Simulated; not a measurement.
# Geometry relaxation, with input and output: In$_{32}$Se$_{31}$ (part 1 of 3)

The run: geometry relaxation of In$_{32}$Se$_{31}$ (defect cell, 63 atoms in the cell). Method and program: DFT PBE, scalar-relativistic, plane waves, PAW, spin-polarised.

The structure derives from an entry of the Crystallography Open Database.

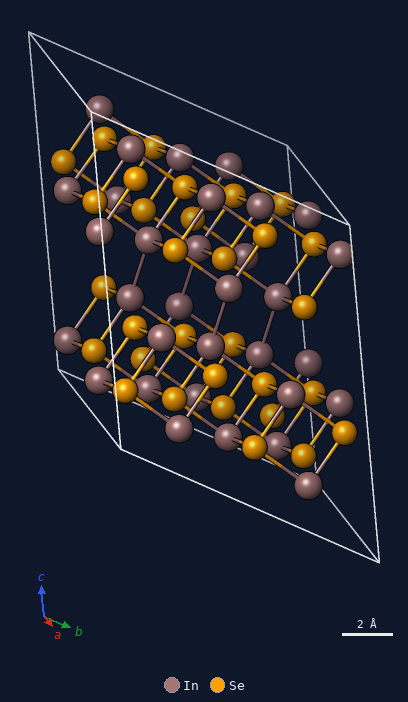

The structure as given in the input (ball-and-stick view of the cell of the calculation, seen slightly off an axis). An atom can appear more than once, as a periodic image. Near neighbours in the periodic cell (some may lie outside the picture): In has 1 In at 2.72 to 2.78 Å and 3 Se at 2.58 to 2.78 Å; In has 1 In at 2.72 to 2.78 Å and 2 Se at 2.57 to 2.79 Å; Se has 3 In at 2.57 to 2.79 Å.

**Summary**

- outcome: converged
- electrons treated: 912
- free energy: −348700.7493 eV
- Fermi energy: 8.871 eV
- net moment of the cell: 0.00 μB
- integrated absolute moment: 0.00 μB
- final volume: 1668.38 Å³
- largest force (length of the vector) at the end: 0.012 eV/Å
- hardware: 8 threads of Intel Xeon (Sapphire Rapids), 32 GiB of memory available, shared host
- wall time: 4.2 min (CPU time 31 min)
- peak memory: 4.6 GiB

**Remarks**

Warnings of the run: some starting moments were not kept. The k-point mesh is coarse for a cell of this size, so the results may not be converged.

**Input file**
```yaml
crystal:
  lattice:
    - [3.19883, 8.22, -8.647305]
    - [-3.19883, 8.22, 8.647305]
    - [10.136391, -8.22, 4.323652]
  atoms:
    - { symbol: In, position: [0.66175, 0.72225, 0.884] }
    - { symbol: In, position: [0.4084861648, 0.9683203324, 0.8796982513], spin: 0.5 }
    - { symbol: In, position: [0.16175, 0.97225, 0.384] }
    - { symbol: In, position: [0.66175, 0.22225, 0.884] }
    - { symbol: In, position: [0.41175, 0.47225, 0.884] }
    - { symbol: In, position: [0.16175, 0.72225, 0.884] }
    - { symbol: In, position: [0.91175, 0.97225, 0.884] }
    - { symbol: In, position: [0.16175, 0.47225, 0.384] }
    - { symbol: In, position: [0.91175, 0.72225, 0.384] }
    - { symbol: In, position: [0.66175, 0.97225, 0.384] }
    - { symbol: In, position: [0.16175, 0.22225, 0.884] }
    - { symbol: In, position: [0.91175, 0.47225, 0.884] }
    - { symbol: In, position: [0.91175, 0.22225, 0.384] }
    - { symbol: In, position: [0.66175, 0.47225, 0.384] }
    - { symbol: In, position: [0.41175, 0.72225, 0.384] }
    - { symbol: In, position: [0.41175, 0.22225, 0.384] }
    - { symbol: In, position: [0.83825, 0.77775, 0.116] }
    - { symbol: In, position: [0.58825, 0.02775, 0.116] }
    - { symbol: In, position: [0.3391106145, 0.0246877037, 0.6183817362], spin: 0.5 }
    - { symbol: In, position: [0.83825, 0.27775, 0.116] }
    - { symbol: In, position: [0.58825, 0.52775, 0.116] }
    - { symbol: In, position: [0.33825, 0.77775, 0.116] }
    - { symbol: In, position: [0.08825, 0.02775, 0.116] }
    - { symbol: In, position: [0.33825, 0.52775, 0.616], spin: 0.5 }
    - { symbol: In, position: [0.0841550344, 0.772064479, 0.6138005046], spin: 0.5 }
    - { symbol: In, position: [0.83825, 0.02775, 0.616] }
    - { symbol: In, position: [0.33825, 0.27775, 0.116] }
    - { symbol: In, position: [0.08825, 0.52775, 0.116] }
    - { symbol: In, position: [0.08825, 0.27775, 0.616] }
    - { symbol: In, position: [0.83825, 0.52775, 0.616] }
    - { symbol: In, position: [0.58825, 0.77775, 0.616], spin: 0.5 }
    - { symbol: In, position: [0.58825, 0.27775, 0.616] }
    - { symbol: Se, position: [0.0845, 0.0755, 0.66] }
    - { symbol: Se, position: [0.8345, 0.0755, 0.16] }
    - { symbol: Se, position: [0.3345, 0.3255, 0.66] }
    - { symbol: Se, position: [0.0845, 0.5755, 0.66] }
    - { symbol: Se, position: [0.8345, 0.8255, 0.66] }
    - { symbol: Se, position: [0.5845, 0.0755, 0.66] }
    - { symbol: Se, position: [0.8345, 0.5755, 0.16] }
    - { symbol: Se, position: [0.5845, 0.8255, 0.16] }
    - { symbol: Se, position: [0.3345, 0.0755, 0.16] }
    - { symbol: Se, position: [0.8345, 0.3255, 0.66] }
    - { symbol: Se, position: [0.5845, 0.5755, 0.66] }
    - { symbol: Se, position: [0.5845, 0.3255, 0.16] }
    - { symbol: Se, position: [0.3345, 0.5755, 0.16] }
    - { symbol: Se, position: [0.0845, 0.8255, 0.16] }
    - { symbol: Se, position: [0.0845, 0.3255, 0.16] }
    - { symbol: Se, position: [0.1655, 0.6745, 0.34], spin: 0.5 }
    - { symbol: Se, position: [0.9155, 0.9245, 0.34] }
    - { symbol: Se, position: [0.6655, 0.9245, 0.84], spin: 0.5 }
    - { symbol: Se, position: [0.1655, 0.1745, 0.34] }
    - { symbol: Se, position: [0.9155, 0.4245, 0.34] }
    - { symbol: Se, position: [0.6655, 0.6745, 0.34] }
    - { symbol: Se, position: [0.4155, 0.9245, 0.34] }
    - { symbol: Se, position: [0.6655, 0.4245, 0.84] }
    - { symbol: Se, position: [0.4155, 0.6745, 0.84], spin: 0.5 }
    - { symbol: Se, position: [0.1655, 0.9245, 0.84] }
    - { symbol: Se, position: [0.6655, 0.1745, 0.34] }
    - { symbol: Se, position: [0.4155, 0.4245, 0.34] }
    - { symbol: Se, position: [0.4155, 0.1745, 0.84] }
    - { symbol: Se, position: [0.1655, 0.4245, 0.84] }
    - { symbol: Se, position: [0.9155, 0.6745, 0.84] }
    - { symbol: Se, position: [0.9155, 0.1745, 0.84] }
magnetization:
  spin_polarized: true
basis:
  ecutwfc: 420
  fft_grid_basis: typed
kpoints:
  mp_grid: { grid: [1, 1, 1] }
hamiltonian:
  xc: pbe
  pseudopotentials: { kind: paw }
scf:
  occupations: { method: gaussian, width: 0.05 }
output:
  forces: true
  stress: false
  eigenvalues: false
  bader: false
  write_density: false
  volumetric_format: npy
  populations: true
relax:
  adjacent_minimum: "off"
  max_steps: 30
  f_tol: 0.05
```

Launch command:
```bash
dft run input.yaml --threads 8 --pin off --max-ram 16384MiB --backend cpu --events-out ev --progress --plain --runs-dir out
```

**The program's output**
```
settings of this run that can trade accuracy for cost: output.eigenvalues: false. Do not mix this run's numbers with those of runs without the same settings; the input reference describes each key
Engine: dft, x86_64-unknown-linux-gnu
Pseudopotentials: kind: paw
Pseudopotential: In, paw, valence charge 13, recommended cutoff 420 eV (normal), In.paw
Pseudopotential: Se, paw, valence charge 16, recommended cutoff 420 eV (normal), Se.paw
Functional definition: PBE
  parameter kappa = 0.804
  parameter beta = 0.06672455060314922
  exchange = pbe_x(kappa = kappa, mu = beta*pi^2/3)
  correlation = pbe_c(beta = beta)
Crystal: 63 atoms, lattice volume = 1668.382 Å³
Basis set: ecut = 420 eV, 32573 PW (Γ), exchange–correlation on 180×180×192 points (8 copies of the dense FFT grid, shifted against one another)
Bands: 550, of which v1, the nominal top of the filled ones, is band 456 counted from 1 (455 counted from 0)
Symmetry: 1 space group operations
Space group: P1 (ITA 1), of the structure as read, at distance tolerance 1.2e-4 Å
Magnetic group: BNS 1.1 (UNI 1), of the structure as read, at distance tolerance 1.2e-4 Å
k-points: 1
Non-local potential: In, projectors of the file, l = 0: 2, l = 1: 2, l = 2: 2, l = 3: 2
Non-local potential: Se, projectors of the file, l = 0: 2, l = 1: 2, l = 2: 3, l = 3: 1
PAW form: soft (Blöchl's): semilocal exchange-correlation on the pseudo side does not see the compensation charge
PAW one-centre angular grid: In, 590 points (default); XC on 64 Gauss nodes
PAW one-centre angular grid: Se, 590 points (default); XC on 64 Gauss nodes
Initial density: superposition of atomic densities (chi_scale 0.1, normalization cell, long waves kept (reshape's long-wave potential 0.18 eV rms))
Starting moments: Σ|m| = 4 μB on 8 of 63 sites
Initial wavefunctions: pseudopotential atomic-orbital guess
Functional: x = pbe(κ = 0.804, μ = 0.2195149727645171), c = pbe(β = 0.06672455060314922)
SCF iter   1: F=—  HF=-348711.978209 eV  |F-HF|=—  |Δ(HF+E_count)|=         —  Δρ=2.36e-2 (↑2.26e-2 ↓2.36e-2)  dr2=4.47e1  dr2_m=1.78e0  M=0.000 μB ∫|m|=0.442 μB  β_m=0.30  ethr=3.10e-3  ⟨swp⟩=6.0  Hψ=4310  notcnv=0  defer=19
preconditioner: auto → Resta (q_TF=auto, 2.467 Å⁻¹)  ε∞=3.4  [insulator: Δε(μ)=0.392 eV  Ē_g=14.477 eV  σ=0.050 eV  W_gap=1.00  n_scr=428 (ndim 8)  ℏωp=22.3 eV  f_vac=0.008  D(μ)=0.00/eV (n_scr^D=0)  ε∞_Penn≈3.4]
spin=Collinear: Resta preconditioning applied to the charge; magnetization (m = ρ↑ − ρ↓) channel mixes plain (no charge-response kernel on spin).
SCF iter   2: F=—  HF=-348703.461839 eV  |F-HF|=—  |Δ(HF+E_count)|=    8.52e0  Δρ=1.52e-2 (↑1.50e-2 ↓1.52e-2)  dr2=1.51e1  dr2_m=8.83e-1  M=0.000 μB ∫|m|=0.323 μB  β_m=0.30  ethr=3.10e-3  ⟨swp⟩=2.0  Hψ=1280  notcnv=0  defer=174
SCF iter   3: F=—  HF=-348698.996151 eV  |F-HF|=—  |Δ(HF+E_count)|=    4.47e0  Δρ=7.46e-3 (↑7.46e-3 ↓6.80e-3)  dr2=1.27e0  dr2_m=4.37e-1  M=0.000 μB ∫|m|=0.237 μB  β_m=0.30  ethr=1.65e-3  ⟨swp⟩=3.5  Hψ=1247  notcnv=0  defer=174
SCF iter   4: F=—  HF=-348698.569994 eV  |F-HF|=—  |Δ(HF+E_count)|=   4.26e-1  Δρ=4.37e-3 (↑4.37e-3 ↓3.96e-3)  dr2=2.09e-1  dr2_m=2.16e-1  M=0.000 μB ∫|m|=0.179 μB  β_m=0.30  ethr=1.39e-4  ⟨swp⟩=2.5  Hψ=2202  notcnv=0  defer=169
SCF iter   5: F=—  HF=-348698.575520 eV  |F-HF|=—  |Δ(HF+E_count)|=   5.53e-3  Δρ=2.71e-3 (↑2.67e-3 ↓2.71e-3)  dr2=1.84e-2  dr2_m=1.07e-1  M=0.000 μB ∫|m|=0.137 μB  β_m=0.30  ethr=2.29e-5  ⟨swp⟩=2.0  Hψ=1227  notcnv=0  defer=169
SCF iter   6: F=—  HF=-348698.580735 eV  |F-HF|=—  |Δ(HF+E_count)|=   5.21e-3  Δρ=1.92e-3 (↑1.86e-3 ↓1.92e-3)  dr2=5.36e-3  dr2_m=5.31e-2  M=0.000 μB ∫|m|=0.106 μB  β_m=0.30  ethr=2.02e-6  ⟨swp⟩=2.0  Hψ=1928  notcnv=0  defer=169
SCF iter   7: F=—  HF=-348698.587924 eV  |F-HF|=—  |Δ(HF+E_count)|=   7.19e-3  Δρ=1.33e-3 (↑1.30e-3 ↓1.33e-3)  dr2=1.02e-3  dr2_m=2.63e-2  M=0.000 μB ∫|m|=0.081 μB  β_m=0.30  ethr=5.88e-7  ⟨swp⟩=2.0  Hψ=1843  notcnv=0  defer=169
Mixer restart at iter 7: flushing history
spin-set hold released at iteration 7 (site moments contracting): the magnetisation degrees of freedom join the quasi-Newton model from the next iteration; the mixer history was flushed
SCF iter   8: F=—  HF=-348698.590324 eV  |F-HF|=—  |Δ(HF+E_count)|=   2.40e-3  Δρ=9.38e-4 (↑9.20e-4 ↓9.38e-4)  dr2=5.60e-4  dr2_m=1.31e-2  M=0.000 μB ∫|m|=0.063 μB  β_m=0.65  ethr=1.12e-7  ⟨swp⟩=2.0  Hψ=1843  notcnv=0  defer=169
SCF iter   9: F=—  HF=-348698.593387 eV  |F-HF|=—  |Δ(HF+E_count)|=   3.06e-3  Δρ=3.54e-5 (↑3.54e-5 ↓3.12e-5)  dr2=1.14e-4  dr2_m=7.78e-6  M=0.000 μB ∫|m|=0.012 μB  β_m=0.61  ethr=6.14e-8  ⟨swp⟩=2.0  Hψ=1783  notcnv=0  defer=169
SCF iter  10: F=—  HF=-348698.593399 eV  |F-HF|=—  |Δ(HF+E_count)|=   1.18e-5  Δρ=2.02e-5 (↑1.93e-5 ↓2.02e-5)  dr2=2.35e-5  dr2_m=3.10e-6  M=0.000 μB ∫|m|=0.008 μB  β_m=0.80  ethr=6.85e-9  ⟨swp⟩=1.5  Hψ=2952  notcnv=0
SCF iter  11: F=-348698.593425 eV  HF=-348698.593430 eV  |F-HF|=4.59e-6  |Δ(HF+E_count)|=   3.04e-5  Δρ=9.06e-6 (↑9.06e-6 ↓8.54e-6)  dr2=1.50e-5  dr2_m=3.19e-7  M=0.000 μB ∫|m|=0.003 μB  ethr=2.58e-9  ⟨swp⟩=3.0  Hψ=2916  notcnv=0
WARN: the starting moments were not kept: the SCF closed with an absolute magnetisation of 3.0e-3 μB, where they sum to 4 μB in size (8 sites). That is at most 0.1 of that sum. Measured as dr2_m measures the in/out step, that magnetisation stands 6.4e-8 eV from none, at or under the dr2_threshold of 6.3e-5 eV: it is no larger than a step whose dr2_m would equal this threshold. The system may hold no moment; this SCF shows only that its start led to no more than that. To try another start: raise the starting moments (crystal.atoms[].spin, magnetization.per_species, magnetization.initial_magnetization, or on a non-collinear deck that types none of these the spinor_matrix: blocks that start its atoms; where the total moment is fixed, keep their sum and leave initial_magnetization as it is; typed ones take the place of any that the run laid by itself, positive ones on a crystal's lanthanoids without a Hubbard term where scf.initial_density.shell_occupations: [] is typed) or, if the notice of its spin-set hold's release reads "site moments contracting" or "site moments show no strong build", lengthen the hold (scf.mixing.spin_hold: { on: { confirm: 4 } }). Each may lead to a state that holds a moment. A second SCF, from the converged charge density, with the starting moments and any scf.initial_density.shell_occupations laid on it anew, would have followed, and was not run: the deck does not ask for one (magnetization.retry_lost_moments is false, the default). To let it run, set magnetization.retry_lost_moments: true and run the deck again, where that key's refused combinations let it; where memory then withholds it, that run's warning says so.
SCF 1 converged in 11 iterations: F = -348698.593425 eV  dr2 = 1.50e-5
  greatest PAW one-centre occupation: 1.000 electrons in one spin orbital (limit 2), on the Se atom at site 59 (counted from 0), in its partial waves of l = 2
relax step   1: F+E_penalty+E_count = -348698.59342506 eV  Δ(F+E_penalty+E_count) = +0.000e0 eV  max|allowed force component| = 9.113e-1 eV/Å  Δτ_max = 0.0000 Å  (11 SCF iters, dr2 threshold 6.25e-5 eV, accepted)
Initial density: handed on by an earlier stage of this run
Starting moments: Σ|m| = 4 μB on 8 of 63 sites; this step starts from the density that it was given
Initial wavefunctions: those handed on with the density
iter 1 solved again at ethr=1.13e-4 eV; its pass at ethr=3.10e-3 eV (dr2=1.03e0 eV) is discarded
SCF iter   1: F=—  HF=-348700.042727 eV  |F-HF|=—  |Δ(HF+E_count)|=         —  Δρ=5.61e-3 (↑4.17e-3 ↓5.61e-3)  dr2=1.05e0  dr2_m=9.90e-2  M=0.000 μB ∫|m|=0.126 μB  β_m=0.30  ethr=1.13e-4  ⟨swp⟩=1.0  Hψ=3890  notcnv=0  defer=170
preconditioner: auto → Resta (q_TF=auto, 2.467 Å⁻¹)  ε∞=3.6  [insulator: Δε(μ)=0.898 eV  Ē_g=13.960 eV  σ=0.050 eV  W_gap=1.00  n_scr=428 (ndim 8)  ℏωp=22.3 eV  f_vac=0.018  D(μ)=0.00/eV (n_scr^D=0)  ε∞_Penn≈3.6]
spin=Collinear: Resta preconditioning applied to the charge; magnetization (m = ρ↑ − ρ↓) channel mixes plain (no charge-response kernel on spin).
SCF iter   2: F=—  HF=-348699.831062 eV  |F-HF|=—  |Δ(HF+E_count)|=   2.12e-1  Δρ=3.61e-3 (↑2.72e-3 ↓3.61e-3)  dr2=3.34e-1  dr2_m=5.07e-2  M=0.000 μB ∫|m|=0.097 μB  β_m=0.52  ethr=1.13e-4  ⟨swp⟩=2.0  Hψ=1468  notcnv=0  defer=170
SCF iter   3: F=—  HF=-348699.755089 eV  |F-HF|=—  |Δ(HF+E_count)|=   7.60e-2  Δρ=6.64e-4 (↑6.31e-4 ↓6.64e-4)  dr2=1.15e-2  dr2_m=3.26e-3  M=0.000 μB ∫|m|=0.036 μB  β_m=0.65  ethr=3.67e-5  ⟨swp⟩=2.0  Hψ=1560  notcnv=0  defer=170
SCF iter   4: F=—  HF=-348699.759345 eV  |F-HF|=—  |Δ(HF+E_count)|=   4.26e-3  Δρ=1.90e-4 (↑1.88e-4 ↓1.90e-4)  dr2=2.69e-3  dr2_m=1.61e-4  M=0.000 μB ∫|m|=0.013 μB  β_m=0.71  ethr=1.26e-6  ⟨swp⟩=2.0  Hψ=2012  notcnv=0  defer=170
SCF iter   5: F=—  HF=-348699.759774 eV  |F-HF|=—  |Δ(HF+E_count)|=   4.29e-4  Δρ=4.78e-5 (↑4.78e-5 ↓4.53e-5)  dr2=2.15e-4  dr2_m=1.77e-6  M=0.000 μB ∫|m|=0.003 μB  β_m=0.75  ethr=2.95e-7  ⟨swp⟩=2.0  Hψ=1842  notcnv=0  defer=170
iter 6 did not close the SCF: its close was put off for a magnetic moment that had not settled (scf_convergence_deferred on its scf_iter line)
SCF iter   6: F=-348699.759791 eV  HF=-348699.759805 eV  |F-HF|=1.43e-5  |Δ(HF+E_count)|=   3.16e-5  Δρ=1.80e-5 (↑1.80e-5 ↓1.78e-5)  dr2=4.42e-5  dr2_m=5.22e-7  M=0.000 μB ∫|m|=0.001 μB  β_m=0.76  ethr=5.69e-9  ⟨swp⟩=2.0  Hψ=3446  notcnv=0
SCF iter   7: F=-348699.759813 eV  HF=-348699.759815 eV  |F-HF|=1.80e-6  |Δ(HF+E_count)|=   9.65e-6  Δρ=7.02e-6 (↑7.02e-6 ↓6.73e-6)  dr2=7.35e-6  dr2_m=5.54e-8  M=0.000 μB ∫|m|=0.000 μB  ethr=4.85e-9  ⟨swp⟩=2.0  Hψ=2934  notcnv=0
the starting moments were not kept: the SCF closed with an absolute magnetisation of 2.7e-4 μB, where they sum to 4 μB in size (8 sites). That is at most 0.1 of that sum. Measured as dr2_m measures the in/out step, that magnetisation stands 7.0e-10 eV from none, at or under the dr2_threshold of 5.2e-5 eV: it is no larger than a step whose dr2_m would equal this threshold.
SCF 2 converged in 7 iterations: F = -348699.759813 eV  dr2 = 7.35e-6
  greatest PAW one-centre occupation: 1.000 electrons in one spin orbital (limit 2), on the Se atom at site 43 (counted from 0), in its partial waves of l = 2
relax step   2: F+E_penalty+E_count = -348699.75981320 eV  Δ(F+E_penalty+E_count) = -1.166e0 eV  max|allowed force component| = 5.596e-1 eV/Å  Δτ_max = 0.1939 Å  (7 SCF iters, dr2 threshold 5.19e-5 eV, accepted)
[... from here on the SCF iterations and repeated set-up lines of each step are left out, up to the last step ...]
SCF 3 converged in 6 iterations: F = -348700.385545 eV  dr2 = 1.68e-5
relax step   3: F+E_penalty+E_count = -348700.38554482 eV  Δ(F+E_penalty+E_count) = -6.257e-1 eV  max|allowed force component| = 2.389e-1 eV/Å  Δτ_max = 0.1987 Å  (6 SCF iters, dr2 threshold 1.96e-5 eV, accepted)
SCF 4 converged in 7 iterations: F = -348700.495180 eV  dr2 = 5.83e-6
relax step   4: F+E_penalty+E_count = -348700.49517976 eV  Δ(F+E_penalty+E_count) = -1.096e-1 eV  max|allowed force component| = 4.697e-1 eV/Å  Δτ_max = 0.1946 Å  (7 SCF iters, dr2 threshold 1.04e-5 eV, accepted)
SCF 5 converged in 6 iterations: F = -348700.642932 eV  dr2 = 1.79e-5
relax step   5: F+E_penalty+E_count = -348700.64293219 eV  Δ(F+E_penalty+E_count) = -1.478e-1 eV  max|allowed force component| = 1.792e-1 eV/Å  Δτ_max = 0.2000 Å  (6 SCF iters, dr2 threshold 4.02e-5 eV, accepted)
SCF 6 converged in 7 iterations: F = -348700.691997 eV  dr2 = 8.29e-7
relax step   6: F+E_penalty+E_count = -348700.69199656 eV  Δ(F+E_penalty+E_count) = -4.906e-2 eV  max|allowed force component| = 1.392e-1 eV/Å  Δτ_max = 0.2000 Å  (7 SCF iters, dr2 threshold 4.68e-6 eV, accepted)
SCF 7 converged in 7 iterations: F = -348700.721723 eV  dr2 = 7.19e-7
relax step   7: F+E_penalty+E_count = -348700.72172301 eV  Δ(F+E_penalty+E_count) = -2.973e-2 eV  max|allowed force component| = 1.532e-1 eV/Å  Δτ_max = 0.1960 Å  (7 SCF iters, dr2 threshold 2.82e-6 eV, accepted)
SCF 8 converged in 6 iterations: F = -348700.737202 eV  dr2 = 3.31e-6
relax step   8: F+E_penalty+E_count = -348700.73720176 eV  Δ(F+E_penalty+E_count) = -1.548e-2 eV  max|allowed force component| = 1.280e-1 eV/Å  Δτ_max = 0.1960 Å  (6 SCF iters, dr2 threshold 1.41e-5 eV, accepted)
SCF 9 converged in 6 iterations: F = -348700.687520 eV  dr2 = 6.15e-6
relax step   9: F+E_penalty+E_count = -348700.68752026 eV  Δ(F+E_penalty+E_count) = +4.968e-2 eV  max|allowed force component| = 4.322e-1 eV/Å  Δτ_max = 0.1305 Å  (6 SCF iters, dr2 threshold 1.15e-5 eV, rejected (line search))
SCF 10 converged in 9 iterations: F = -348700.747587 eV  dr2 = 1.78e-8
```
